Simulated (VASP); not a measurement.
# Zone-centre vibrations of NaCl

NaCl (space group Fm3̄m, No. 225); a = 5.602 Å. The modes were computed with PBEsol in VASP (14 × 14 × 14 k-points), at the computed lattice constants. Each line is drawn with a width of 8 cm⁻¹, chosen for the plot; the lines are those of transverse modes, and the longitudinal ones of polar modes lie higher.

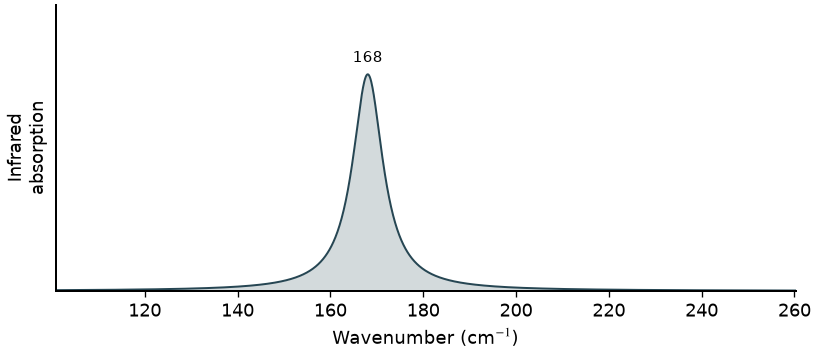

With two atoms in the primitive cell there are 3 optical modes. The two transverse ones lie at 168.0 cm⁻¹; the longitudinal one is lifted by its electric field.

The run (VASP, DFPT phonons and dielectric response, PBEsol, NaCl, 2 atoms, k-mesh 14×14×14, cutoff 500 eV) took 3.3 min on 4 MPI ranks of Intel Xeon 6975P-C (Granite Rapids), shared host.
